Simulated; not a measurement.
# NbSeS monolayer: trends of the computed U, part 3 of 3

Aim: see how the computed U of Nb in NbSeS monolayer follows the conditions that the steps change.

functionals named at each step; plane waves, U on orthogonalised atomic orbitals unless named otherwise, collinear spin, no spin–orbit coupling.

So far, computed U (eV): step 3 (PBE, q-mesh 3×3×1, PBE+U(LR)) 2.92; step 12 (PBE, q-mesh 3×3×1, 0.25 electrons a magnetic atom, PBE+U(LR)) 2.99; step 13 (PBE, q-mesh 3×3×1, strain in the plane to area × 0.92, PBE+U(LR)) 2.97; step 14 (PBEsol, q-mesh 3×3×1, PBEsol+U(LR)) 2.93; step 15 (LDA, q-mesh 3×3×1, LDA+U(LR)) 3.01.

### Step 16. PBE, q-mesh 3×3×1, no spin

Level of this step: PBE with U on Nb d by linear response, ortho-atomic projectors.

The response belongs to the state on which it is measured, so another spin state can give another U.

Contents of input.yaml:

```yaml
crystal:
  lattice:
    - [3.436156854, 2.89e-07, 0.0]
    - [-1.718078677, 2.975798982, 0.0]
    - [0.0, 0.0, 18.228785]
  atoms:
    - { symbol: Nb, position: [0.0, 0.0, 0.505791] }
    - { symbol: Se, position: [0.333333333, 0.666666667, 0.411437] }
    - { symbol: S, position: [0.333333333, 0.666666667, 0.588563] }
kpoints:
  mp_grid: { grid: [6, 6, 1] }
hamiltonian:
  xc: pbe
  hubbard:
    sites: [{ species: Nb, l: d, u_eff: linear-response }]
    projectors: ortho-atomic
    lr: { qmesh: [3, 3, 1] }
scf:
  occupations: { method: fermi_dirac, width: 0.05 }
output:
  eigenvalues: true
magnetization:
  spin_polarized: false
```

The run is started by

```bash
$ dft run input.yaml --threads 4 --pin off --max-ram 8192MiB --backend cpu --events-out ev --progress --plain --runs-dir out
```

Numbers of over 12 decimals in the logs are rounded to 6 here.

What it wrote:

```text
[...]
LR-U cycle 1: input U_eff = [0.000] eV
Crystal: 3 atoms, lattice volume = 186.395 Å³
Basis set: ecut = 420 eV, 3589 PW (Γ)
Bands: 22, of which v1, the nominal top of the filled ones, is band 18 counted from 1 (17 counted from 0)
Symmetry: 6 space group operations
[...]
k-points: 7 of 36 (time reversal used)
[...]
--- Band table (eV; the first three rows and the last of 7) ---
  k-point 0: bands = [... 14 lower, -1.8741, -1.4407, -1.4407, 0.4756, 2.3854, 2.3854, 2.6394, 2.6394]
  k-point 1: bands = [... 14 lower, -2.6562, -1.7438, -1.3891, 0.0821, 2.0171, 2.3467, 2.4135, 2.9483]
  k-point 2: bands = [... 14 lower, -2.9432, -1.7470, -1.5966, -0.6440, 2.1020, 2.2480, 3.0355, 3.7022]
  k-point 6: bands = [... 14 lower, -3.6738, -2.9584, -2.0951, 0.0700, 1.5332, 3.0664, 3.2754, 4.1614]
Occupation matrices written to <dir>
[key lines of the parts left out:]
SCF converged after 14 iterations
Free energy (F): -10922.719869 eV
Fermi energy:    -0.386882 eV
```

Wall time 9.7 s (4 threads of Arm Neoverse V1, shared host); peak memory 0.56 GiB.

The response of each shell:

```csv
site,electrons,χ₀ (1/eV),χ (1/eV),U (eV)
Nb1,4.087,-1.466,-0.2719,2.98
```

For Nb1 the on-site elements alone give 1/χ₀ − 1/χ = 3.00 eV, the inverses of the full matrices 2.94 eV, and the program reports 2.98 eV, after an interpolation towards a dense mesh that it makes on unshifted meshes and on single cells of several shells. The state, moments and gap printed next belong to the closing SCF at this U.

Read from the output:

```
magnetization : 0 μB
final state   : non-magnetic
```

U on Nb is 2.98 eV here against 2.92 eV (+2 %) in the run that differs in the spin state alone (PBE, q-mesh 3×3×1), at 0.41 times its CPU time.

Spin is switched off in this run, so a non-magnetic state is imposed, not found.

### Step 17. PBE, q-mesh 3×3×1, from U = 6 eV

The response is now measured on a state that already has a U. Where the value that comes out equals the one put in, U is self-consistent.

Contents of input.yaml:

```yaml
crystal:
  lattice:
    - [3.436156854, 2.89e-07, 0.0]
    - [-1.718078677, 2.975798982, 0.0]
    - [0.0, 0.0, 18.228785]
  atoms:
    - { symbol: Nb, position: [0.0, 0.0, 0.505791], spin: 0.5 }
    - { symbol: Se, position: [0.333333333, 0.666666667, 0.411437] }
    - { symbol: S, position: [0.333333333, 0.666666667, 0.588563] }
magnetization:
  spin_polarized: true
kpoints:
  mp_grid: { grid: [6, 6, 1] }
hamiltonian:
  xc: pbe
  hubbard:
    sites: [{ species: Nb, l: d, u_eff: linear-response, starting_u: 6.0 }]
    projectors: ortho-atomic
    lr: { qmesh: [3, 3, 1] }
scf:
  occupations: { method: fermi_dirac, width: 0.05 }
output:
  eigenvalues: true
```

What it wrote:

```text
[...]
LR-U cycle 1: input U_eff = [6.000] eV
Crystal: 3 atoms, lattice volume = 186.395 Å³
Basis set: ecut = 420 eV, 3589 PW (Γ)
Bands: 22, of which v1, the nominal top of the filled ones, is band 18 counted from 1 (17 counted from 0)
Symmetry: 6 space group operations
[...]
k-points: 7 of 36 (time reversal used)
[...]
k-point 0 ↑: bands = [... 14 lower, -1.9093, -1.6507, -1.6507, -0.3207, 2.2399, 2.2399, 2.3345, 2.3345]
  k-point 1 ↑: bands = [... 14 lower, -2.8002, -2.0130, -1.4465, -0.7138, 1.6561, 1.9625, 2.1495, 2.8082]
  k-point 2 ↑: bands = [... 14 lower, -3.0712, -1.8392, -1.8236, -1.4529, 1.4931, 1.5731, 2.8171, 3.5613]
  k-point 6 ↓: bands = [... 14 lower, -3.5346, -2.9556, -2.0362, 0.8198, 2.6296, 3.2088, 3.8346, 4.3584]
Occupation matrices written to <dir>
[key lines of the parts left out:]
SCF converged after 19 iterations
Magnetization: 0.9992 μB (17.9996 up, 17.0004 down)
Free energy (F): -10923.033738 eV
Fermi energy:    -0.110907 eV
```

The job ended after 20 s (4 threads; peak memory 0.7 GiB).

Site by site:

```csv
site,electrons,χ₀ (1/eV),χ (1/eV),U (eV)
Nb1,3.921,-0.7435,-0.2363,2.88
```

For Nb1 the on-site elements alone give 1/χ₀ − 1/χ = 2.89 eV, the inverses of the full matrices 2.88 eV, and the program reports 2.88 eV. The state, moments and gap printed next belong to the closing SCF at this U.

Read from the output:

* magnetization: 0.999 μB
* final state: ferromagnetic
* largest moment: 0.664 μB

U on Nb is 2.88 eV here against 2.87 eV (+0.3 %) in the run that differs in the starting U alone (PBE, q-mesh 3×3×1, from U = 3 eV), at 1.0 times its CPU time.

### Step 18. Side by side

```csv
run,k-mesh,state of the response,U(Nb) (eV),largest moment at that U (μB),CPU time
"PBE, q-mesh 3×3×1",6×6×1,chosen order,2.92,0.67,86 s
"PBE, q-mesh 3×3×1, from U = 1.5 eV",6×6×1,chosen order,2.86,0.66,79 s
"PBE, q-mesh 2×2×1, strain in the plane to area × 1.08",6×6×1,chosen order,2.85,0.74,64 s
"PBE, q-mesh 3×3×1, from U = 4.5 eV",6×6×1,chosen order,2.88,0.66,76 s
"PBE, q-mesh 2×2×1, strain in the plane to area × 1.04",6×6×1,chosen order,2.84,0.70,64 s
"PBE, q-mesh 3×3×1, from U = 3 eV",6×6×1,chosen order,2.87,0.66,76 s
"PBE, q-mesh 3×3×1, 0.25 holes a magnetic atom",6×6×1,chosen order,2.90,0.54,93 s
"PBE, q-mesh 3×3×1, strain in the plane to area × 0.96",6×6×1,chosen order,2.93,0.63,82 s
"PBE, q-mesh 3×3×1, 0.25 electrons a magnetic atom",6×6×1,moments lost,2.99,0.50,92 s
"PBE, q-mesh 3×3×1, strain in the plane to area × 0.92",6×6×1,chosen order,2.97,0.59,92 s
"PBEsol, q-mesh 3×3×1",6×6×1,chosen order,2.93,0.65,87 s
"LDA, q-mesh 3×3×1",6×6×1,moments lost,3.01,0.62,94 s
"PBE, q-mesh 3×3×1, no spin",6×6×1,spin switched off,2.98,-,36 s
"PBE, q-mesh 3×3×1, from U = 6 eV",6×6×1,chosen order,2.88,0.66,77 s
```

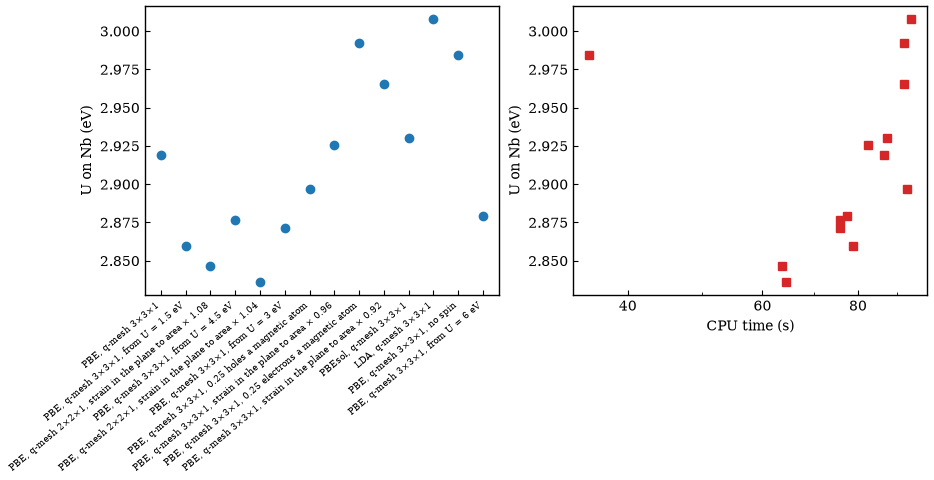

Computed U by run, and against cost.

### Step 19. Summary of results

```json
{
  "range of U(Nb) over these recipes": "2.84 to 3.01 eV"
}
```

What this shows: Linear response puts U for Nb in NbSeS monolayer at 2.9 eV (PBE, q-mesh 3×3×1), and the recipes tried spread from 2.8 to 3.0 eV. U out against U in: 2.86 at 1.5, 2.87 at 3, 2.88 at 4.5 and 2.88 at 6 eV; the two meet near 2.9 eV. Runs that lost their moments belong to another state, which is part of the spread. The magnetic states on which the responses were measured: chosen order, moments lost and spin switched off; 2 starts finished among the 2 run to choose the order. Where spin is off, a magnetic state at the computed U was not tried and could lie lower.

[Logs and program files are shortened in this print: banners, set-up blocks, solver, clock and traceback lines can be left out without a mark of their own.]

[Logs are printed without paths, hosts, clocks, repeated set-up lines and the standing remarks that a program may print on its own settings, such as how far it seeks lower states.]

[Hosts, paths, dates, database ids (printed as entryN), source tags and the programs' standing remarks are cut or masked in the printed files.]

[Where a cell is said to come from a database of computed structures, the database is the Materials Project.]
